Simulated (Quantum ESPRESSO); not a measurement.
# Run report: CaWO₄, band-structure run (part 1 of 3)

CaWO₄ (I4₁/a, 12 atoms in the cell), computed with Kohn-Sham DFT of a periodic cell, PBEsol, GBRV 1.5 PBEsol, no spin polarisation (Quantum ESPRESSO 7.5).

The structure derives from an entry of the Crystallography Open Database.

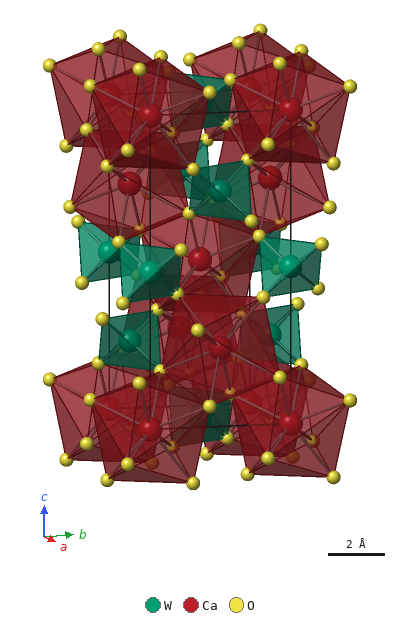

Fig. 1: The structure as given in the input (polyhedral view of the cell 2 times as large as that of the calculation, set on its symmetry axes, seen slightly off an axis; polyhedra are completed across the faces of the cell). An atom can appear more than once, as a periodic image.

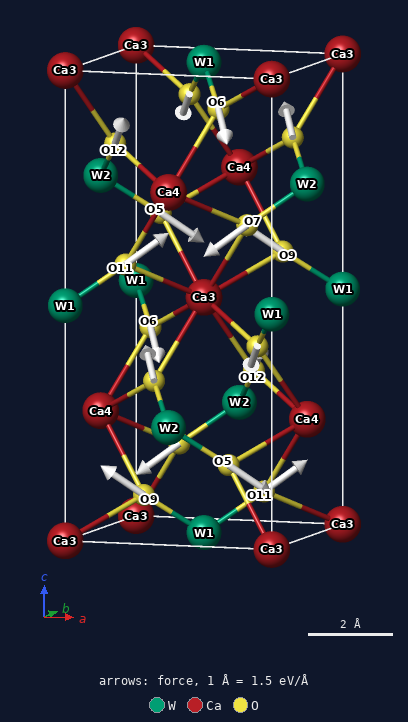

Fig. 2: Forces on the atoms as white arrows (ball-and-stick view of the cell 2 times as large as that of the calculation, set on its symmetry axes, seen slightly off an axis; atoms are numbered from 1 in the order of the input). The largest act on all 8 O atoms (1.96 eV/Å). The geometry is not a stationary point of this energy.

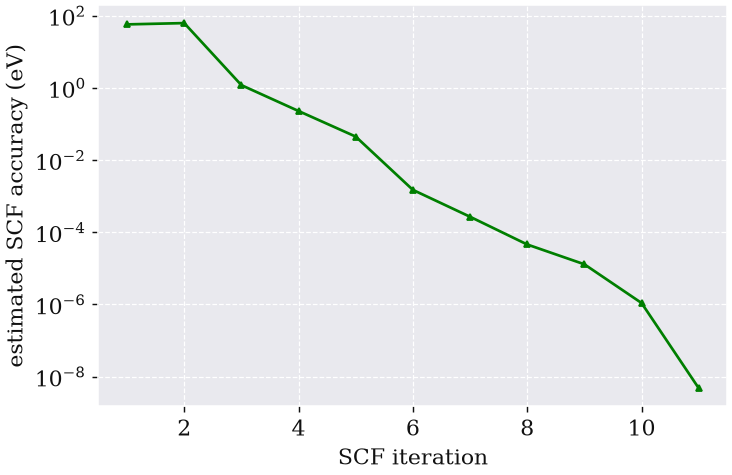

Fig. 3: Convergence of the self-consistent field: estimated SCF accuracy against the iteration. The field takes 11 iterations in all.

The input that produced these results follows, with the program's output.

**Input**
```
&CONTROL
  calculation = 'scf'
  prefix = 'pwscf'
  outdir = './tmp'
  pseudo_dir = './pseudo'
  tprnfor = .true.
  tstress = .true.
  disk_io = 'low'
/
&SYSTEM
  ibrav = 0
  celldm(1) = 8
  nat = 12
  ntyp = 3
  ecutwfc = 56
  ecutrho = 448
  nbnd = 62
  occupations = 'smearing'
  smearing = 'fd'
  degauss = 0.00367493
/
&ELECTRONS
  conv_thr = 2.4d-09
  electron_maxstep = 120
  mixing_beta = 0.5
/
ATOMIC_SPECIES
W    183.8400 w_pbesol_v1.2.uspp.F.UPF
Ca    40.0780 ca_pbesol_v1.uspp.F.UPF
O     15.9990 o_pbesol_v1.2.uspp.F.UPF
CELL_PARAMETERS alat
 -0.6194518693287   0.6194518693287   1.3442212463877
  0.6194518693287  -0.6194518693287   1.3442212463877
  0.6194518693287   0.6194518693287  -1.3442212463877
ATOMIC_POSITIONS crystal
W      0.5000000000    0.5000000000    0.0000000000
W      0.2500000000    0.7500000000    0.5000000000
Ca     0.0000000000    0.0000000000    0.0000000000
Ca     0.7500000000    0.2500000000    0.5000000000
O      0.3183800000    0.9050100000    0.8906700000
O      0.1777100000    0.5683800000    0.9133700000
O      0.0143400000    0.4277100000    0.1093300000
O      0.6550100000    0.2643400000    0.0866300000
O      0.4316200000    0.3449900000    0.6093300000
O      0.5722900000    0.6816200000    0.5866300000
O      0.7356600000    0.8222900000    0.3906700000
O      0.0949900000    0.9856600000    0.4133700000
K_POINTS automatic
7 7 7 0 0 0
```

**File bands.in**
```
&CONTROL
  calculation = 'bands'
  prefix = 'pwscf'
  outdir = './tmp'
  pseudo_dir = './pseudo'
  disk_io = 'low'
  verbosity = 'high'
/
&SYSTEM
  ibrav = 0
  celldm(1) = 8
  nat = 12
  ntyp = 3
  ecutwfc = 56
  ecutrho = 448
  nbnd = 62
  occupations = 'smearing'
  smearing = 'fd'
  degauss = 0.00367493
/
&ELECTRONS
  conv_thr = 1d-08
  electron_maxstep = 120
  mixing_beta = 0.5
  diago_full_acc = .true.
  startingwfc = 'random'
/
ATOMIC_SPECIES
W    183.8400 w_pbesol_v1.2.uspp.F.UPF
Ca    40.0780 ca_pbesol_v1.uspp.F.UPF
O     15.9990 o_pbesol_v1.2.uspp.F.UPF
CELL_PARAMETERS alat
 -0.6194518693287   0.6194518693287   1.3442212463877
  0.6194518693287  -0.6194518693287   1.3442212463877
  0.6194518693287   0.6194518693287  -1.3442212463877
ATOMIC_POSITIONS crystal
W      0.5000000000    0.5000000000    0.0000000000
W      0.2500000000    0.7500000000    0.5000000000
Ca     0.0000000000    0.0000000000    0.0000000000
Ca     0.7500000000    0.2500000000    0.5000000000
O      0.3183800000    0.9050100000    0.8906700000
O      0.1777100000    0.5683800000    0.9133700000
O      0.0143400000    0.4277100000    0.1093300000
O      0.6550100000    0.2643400000    0.0866300000
O      0.4316200000    0.3449900000    0.6093300000
O      0.5722900000    0.6816200000    0.5866300000
O      0.7356600000    0.8222900000    0.3906700000
O      0.0949900000    0.9856600000    0.4133700000
K_POINTS crystal
60
 0.0000000000  0.0000000000  0.0000000000 1
 0.0000000000  0.0000000000  0.0625000000 1
 0.0000000000  0.0000000000  0.1250000000 1
 0.0000000000  0.0000000000  0.1875000000 1
 0.0000000000  0.0000000000  0.2500000000 1
 0.0000000000  0.0000000000  0.3125000000 1
 0.0000000000  0.0000000000  0.3750000000 1
 0.0000000000  0.0000000000  0.4375000000 1
 0.0000000000  0.0000000000  0.5000000000 1
-0.1061802220  0.1061802220  0.5000000000 1
-0.1554076943  0.1554076943  0.4507725278 1
-0.2046351665  0.2046351665  0.4015450555 1
-0.2538626388  0.2538626388  0.3523175833 1
-0.3030901110  0.3030901110  0.3030901110 1
-0.2652038471  0.2652038471  0.2652038471 1
-0.2273175833  0.2273175833  0.2273175833 1
-0.1894313194  0.1894313194  0.1894313194 1
-0.1515450555  0.1515450555  0.1515450555 1
-0.1136587916  0.1136587916  0.1136587916 1
-0.0757725278  0.0757725278  0.0757725278 1
-0.0378862639  0.0378862639  0.0378862639 1
 0.0000000000  0.0000000000  0.0000000000 1
 0.0833333333  0.0833333333 -0.0833333333 1
 0.1666666667  0.1666666667 -0.1666666667 1
 0.2500000000  0.2500000000 -0.2500000000 1
 0.3333333333  0.3333333333 -0.3333333333 1
 0.4166666667  0.4166666667 -0.4166666667 1
 0.5000000000  0.5000000000 -0.5000000000 1
 0.4606180222  0.5393819778 -0.4606180222 1
 0.4212360444  0.5787639556 -0.4212360444 1
 0.3818540666  0.6181459334 -0.3818540666 1
 0.3424720888  0.6575279112 -0.3424720888 1
 0.3030901110  0.6969098890 -0.3030901110 1
 0.2020600740  0.6312732593 -0.2020600740 1
 0.1010300370  0.5656366297 -0.1010300370 1
 0.0000000000  0.5000000000  0.0000000000 1
 0.0357142857  0.4642857143  0.0357142857 1
 0.0714285714  0.4285714286  0.0714285714 1
 0.1071428571  0.3928571429  0.1071428571 1
 0.1428571429  0.3571428571  0.1428571429 1
 0.1785714286  0.3214285714  0.1785714286 1
 0.2142857143  0.2857142857  0.2142857143 1
 0.2500000000  0.2500000000  0.2500000000 1
 0.3125000000  0.3125000000  0.1609549445 1
 0.3750000000  0.3750000000  0.0719098890 1
 0.4375000000  0.4375000000 -0.0171351665 1
 0.5000000000  0.5000000000 -0.1061802220 1
 0.5000000000  0.5000000000 -0.1499379751 1
 0.5000000000  0.5000000000 -0.1936957282 1
 0.5000000000  0.5000000000 -0.2374534814 1
 0.5000000000  0.5000000000 -0.2812112345 1
 0.5000000000  0.5000000000 -0.3249689876 1
 0.5000000000  0.5000000000 -0.3687267407 1
 0.5000000000  0.5000000000 -0.4124844938 1
 0.5000000000  0.5000000000 -0.4562422469 1
 0.5000000000  0.5000000000 -0.5000000000 1
 0.0000000000  0.0000000000  0.5000000000 1
 0.0833333333  0.0833333333  0.4166666667 1
 0.1666666667  0.1666666667  0.3333333333 1
 0.2500000000  0.2500000000  0.2500000000 1
```

Launched with:
```bash
OMP_NUM_THREADS=1 mpirun -n 2 pw.x -nk 2 -in pw.in > pw.out
OMP_NUM_THREADS=1 mpirun -n 2 pw.x -nk 2 -in bands.in > bands.out
```

**What the program printed**
```
This program is part of the open-source Quantum ESPRESSO suite
     for quantum simulation of materials; please cite
         "P. Giannozzi et al., J. Phys.:Condens. Matter 21 395502 (2009);
         "P. Giannozzi et al., J. Phys.:Condens. Matter 29 465901 (2017);
         "P. Giannozzi et al., J. Chem. Phys. 152 154105 (2020);
          URL
     in publications or presentations arising from this work. More details at

     Message from routine setup:
     using ibrav=0 with symmetry is DISCOURAGED, use correct ibrav instead

     K-points division:     npool     =       2
     Subspace diagonalization in iterative solution of the eigenvalue problem:
     a serial algorithm will be used

     G-vector sticks info
     --------------------
     sticks:   dense  smooth     PW     G-vecs:    dense   smooth      PW
     Sum        5383    2695    783               169133    59975    9419

     Using Slab Decomposition

     bravais-lattice index     =            0
     lattice parameter (alat)  =       8.0000  a.u.
     unit-cell volume          =    1056.3695 (a.u.)^3
     number of atoms/cell      =           12
     number of atomic types    =            3
     number of electrons       =        96.00
     number of Kohn-Sham states=           62
     kinetic-energy cutoff     =      56.0000  Ry
     charge density cutoff     =     448.0000  Ry
     scf convergence threshold =      2.4E-09
     mixing beta               =       0.5000
     number of iterations used =            8  plain     mixing
     Exchange-correlation= SLA  PW   PSX  PSC
                           (   1   4  10   8   0   0   0)

     celldm(1)=   8.000000  celldm(2)=   0.000000  celldm(3)=   0.000000
     celldm(4)=   0.000000  celldm(5)=   0.000000  celldm(6)=   0.000000

     crystal axes: (cart. coord. in units of alat)
               a(1) = (  -0.619452   0.619452   1.344221 )
               a(2) = (   0.619452  -0.619452   1.344221 )
               a(3) = (   0.619452   0.619452  -1.344221 )

     reciprocal axes: (cart. coord. in units 2 pi/alat)
               b(1) = (  0.000000  0.807165  0.371963 )
               b(2) = (  0.807165  0.000000  0.371963 )
               b(3) = (  0.807165  0.807165  0.000000 )

     PseudoPot. # 1 for W  read from file:
     w_pbesol_v1.2.uspp.F.UPF
     Pseudo is Ultrasoft + core correction, Zval = 14.0
     Generated by new atomic code, or converted to UPF format
     Using radial grid of  923 points,  8 beta functions with:
                l(1) =   0
                l(2) =   0
                l(3) =   0
                l(4) =   1
                l(5) =   1
                l(6) =   2
                l(7) =   2
                l(8) =   3
     Q(r) pseudized with  6 coefficients,  rinner =    1.350   1.350   1.350
                                                       1.350   1.350   1.350
                                                       1.350

     PseudoPot. # 2 for Ca read from file:
     ca_pbesol_v1.uspp.F.UPF
     Pseudo is Ultrasoft + core correction, Zval = 10.0
     Generated by new atomic code, or converted to UPF format
     Using radial grid of  845 points,  6 beta functions with:
                l(1) =   0
                l(2) =   0
                l(3) =   1
                l(4) =   1
                l(5) =   2
                l(6) =   2
     Q(r) pseudized with  8 coefficients,  rinner =    1.500   1.500   1.500
                                                       1.500   1.500

     PseudoPot. # 3 for O  read from file:
     o_pbesol_v1.2.uspp.F.UPF
     Pseudo is Ultrasoft + core correction, Zval =  6.0
     Generated by new atomic code, or converted to UPF format
     Using radial grid of  737 points,  5 beta functions with:
                l(1) =   0
                l(2) =   0
                l(3) =   1
                l(4) =   1
                l(5) =   2
     Q(r) pseudized with  8 coefficients,  rinner =    0.900   0.900   0.900
                                                       0.900   0.900

     atomic species   valence    mass     pseudopotential
     W                14.00   183.84000     W ( 1.00)
     Ca               10.00    40.07800     Ca( 1.00)
     O                 6.00    15.99900     O ( 1.00)

      8 Sym. Ops., with inversion, found ( 4 have fractional translation)

   Cartesian axes

     site n.     atom                  positions (alat units)
         1        W      tau(   1) = (   0.0000000   0.0000000   1.3442212  )
         2        W      tau(   2) = (   0.6194519  -0.0000000   0.6721106  )
         3        Ca     tau(   3) = (   0.0000000   0.0000000   0.0000000  )
         4        Ca     tau(   4) = (   0.0000000   0.6194519   0.6721106  )
         5        O      tau(   5) = (   0.9151162   0.1883381   0.4472493  )
         6        O      tau(   6) = (   0.8077900   0.3237875  -0.2248613  )
         7        O      tau(   7) = (   0.3237875  -0.1883381   0.4472493  )
         8        O      tau(   8) = (  -0.1883381   0.2956644   1.1193599  )
         9        O      tau(   9) = (   0.3237875   0.4311137   0.2248613  )
        10        O      tau(  10) = (   0.4311137   0.2956644   0.8969720  )
        11        O      tau(  11) = (   0.2956644   0.1883381   1.5690826  )
        12        O      tau(  12) = (   0.8077900  -0.2956644   0.8969720  )

     number of k points=    52  Fermi-Dirac smearing, width (Ry)=  0.0037
                       cart. coord. in units 2pi/alat
        k(    1) = (   0.0000000   0.0000000   0.0000000), wk =   0.0058309
        k(    2) = (   0.1153093   0.1153093   0.0000000), wk =   0.0233236
        k(    3) = (   0.2306186   0.2306186   0.0000000), wk =   0.0233236
        k(    4) = (   0.3459279   0.3459279   0.0000000), wk =   0.0233236
        k(    5) = (   0.1153093   0.0000000   0.0531375), wk =   0.0466472
        k(    6) = (   0.2306186   0.1153093   0.0531375), wk =   0.0466472
        k(    7) = (   0.3459279   0.2306186   0.0531375), wk =   0.0466472
        k(    8) = (   0.4612373   0.3459279   0.0531375), wk =   0.0466472
        k(    9) = (   0.2306186   0.0000000   0.1062750), wk =   0.0466472
        k(   10) = (   0.3459279   0.1153093   0.1062750), wk =   0.0466472
        k(   11) = (   0.4612373   0.2306186   0.1062750), wk =   0.0466472
        k(   12) = (   0.1153093  -0.1153093   0.1062750), wk =   0.0466472
        k(   13) = (   0.3459279   0.0000000   0.1594125), wk =   0.0466472
        k(   14) = (   0.4612373   0.1153093   0.1594125), wk =   0.0466472
        k(   15) = (   0.5765466   0.2306186   0.1594125), wk =   0.0466472
        k(   16) = (   0.1153093  -0.2306186   0.1594125), wk =   0.0466472
        k(   17) = (   0.2306186   0.2306186   0.1062750), wk =   0.0466472
        k(   18) = (   0.3459279   0.3459279   0.1062750), wk =   0.0466472
        k(   19) = (  -0.0000000  -0.0000000   0.1062750), wk =   0.0116618
        k(   20) = (   0.3459279   0.2306186   0.1594125), wk =   0.0466472
        k(   21) = (   0.4612373   0.3459279   0.1594125), wk =   0.0466472
        k(   22) = (   0.0000000  -0.1153093   0.1594125), wk =   0.0466472
        k(   23) = (  -0.0000000  -0.2306186   0.2125500), wk =   0.0466472
        k(   24) = (   0.1153093  -0.1153093   0.2125500), wk =   0.0466472
        k(   25) = (  -0.0000000   0.4612373  -0.1062750), wk =   0.0466472
        k(   26) = (  -0.6918559  -0.2306186  -0.1062750), wk =   0.0466472
        k(   27) = (  -0.0000000   0.3459279  -0.0531375), wk =   0.0466472
        k(   28) = (   0.1153093   0.4612373  -0.0531375), wk =   0.0466472
        k(   29) = (  -0.5765466  -0.2306186  -0.0531375), wk =   0.0466472
        k(   30) = (  -0.0000000   0.2306186  -0.0000000), wk =   0.0233236
        k(   31) = (   0.1153093   0.3459279  -0.0000000), wk =   0.0233236
        k(   32) = (   0.2306186   0.4612373  -0.0000000), wk =   0.0233236
        k(   33) = (   0.0000000   0.0000000   0.2125500), wk =   0.0116618
        k(   34) = (  -0.0000000  -0.1153093   0.2656876), wk =   0.0466472
        k(   35) = (  -0.0000000   0.5765466  -0.0531375), wk =   0.0466472
        k(   36) = (  -0.6918559  -0.1153093  -0.0531375), wk =   0.0466472
        k(   37) = (  -0.0000000   0.4612373   0.0000000), wk =   0.0233236
        k(   38) = (   0.1153093   0.5765466   0.0000000), wk =   0.0233236
        k(   39) = (  -0.0000000  -0.0000000   0.3188251), wk =   0.0116618
        k(   40) = (  -0.0000000   0.6918559  -0.0000000), wk =   0.0233236
        k(   41) = (   0.1153093   0.2306186  -0.0531375), wk =   0.0466472
        k(   42) = (   0.2306186   0.3459279  -0.0531375), wk =   0.0466472
        k(   43) = (   0.1153093   0.3459279  -0.1062750), wk =   0.0466472
        k(   44) = (   0.2306186   0.4612373  -0.1062750), wk =   0.0466472
        k(   45) = (   0.1153093   0.4612373  -0.1594125), wk =   0.0466472
        k(   46) = (  -0.2306186   0.1153093  -0.1594125), wk =   0.0466472
        k(   47) = (   0.2306186   0.3459279  -0.1594125), wk =   0.0466472
        k(   48) = (  -0.2306186  -0.6918559   0.1062750), wk =   0.0466472
        k(   49) = (   0.4612373   0.1153093   0.0531375), wk =   0.0466472
        k(   50) = (   0.3459279   0.1153093   0.0000000), wk =   0.0233236
        k(   51) = (   0.4612373   0.2306186   0.0000000), wk =   0.0233236
        k(   52) = (   0.5765466   0.1153093   0.0000000), wk =   0.0233236

     Dense  grid:   169133 G-vectors     FFT dimensions: (  96,  96,  90)

     Smooth grid:    59975 G-vectors     FFT dimensions: (  64,  64,  64)

     Check: negative core charge=   -0.000001

     Initial potential from superposition of free atoms

     starting charge      95.7890, renormalised to      96.0000

     negative rho (up, down):  1.238E-01 0.000E+00
     Starting wfcs are   78 randomized atomic wfcs

     Self-consistent Calculation

     iteration #  1     ecut=    56.00 Ry     beta= 0.50
     Davidson diagonalization with overlap
     ethr =  1.00E-02,  avg # of iterations =  2.0

     negative rho (up, down):  1.233E-01 0.000E+00

     total energy              =    -725.00792861 Ry
     estimated scf accuracy    <       4.29147231 Ry

     iteration #  2     ecut=    56.00 Ry     beta= 0.50
     Davidson diagonalization with overlap
     ethr =  4.47E-03,  avg # of iterations =  3.0

     negative rho (up, down):  1.276E-01 0.000E+00

     total energy              =    -725.89299494 Ry
     estimated scf accuracy    <       4.64558814 Ry

     iteration #  3     ecut=    56.00 Ry     beta= 0.50
     Davidson diagonalization with overlap
     ethr =  4.47E-03,  avg # of iterations =  2.0

     negative rho (up, down):  1.274E-01 0.000E+00

     total energy              =    -726.75088800 Ry
     estimated scf accuracy    <       0.08848963 Ry

     iteration #  4     ecut=    56.00 Ry     beta= 0.50
     Davidson diagonalization with overlap
     ethr =  9.22E-05,  avg # of iterations =  4.0

     negative rho (up, down):  1.274E-01 0.000E+00

     total energy              =    -726.76621023 Ry
     estimated scf accuracy    <       0.01659240 Ry

     iteration #  5     ecut=    56.00 Ry     beta= 0.50
     Davidson diagonalization with overlap
     ethr =  1.73E-05,  avg # of iterations =  7.0

     negative rho (up, down):  1.276E-01 0.000E+00

     total energy              =    -726.76861097 Ry
     estimated scf accuracy    <       0.00334072 Ry

     iteration #  6     ecut=    56.00 Ry     beta= 0.50
     Davidson diagonalization with overlap
     c_bands:  1 eigenvalues not converged
     ethr =  3.48E-06,  avg # of iterations =  4.4

     negative rho (up, down):  1.279E-01 0.000E+00

     total energy              =    -726.76899683 Ry
     estimated scf accuracy    <       0.00010825 Ry

     iteration #  7     ecut=    56.00 Ry     beta= 0.50
     Davidson diagonalization with overlap
     ethr =  1.13E-07,  avg # of iterations =  4.8

     negative rho (up, down):  1.280E-01 0.000E+00

     total energy              =    -726.76904620 Ry
     estimated scf accuracy    <       0.00001980 Ry

     iteration #  8     ecut=    56.00 Ry     beta= 0.50
     Davidson diagonalization with overlap
     ethr =  2.06E-08,  avg # of iterations =  1.0
```

The PBEsol band structure behind this (12 atoms in its input) took 34 min (wall time) on 2 MPI ranks of Arm Neoverse N1. The host was shared with other jobs.
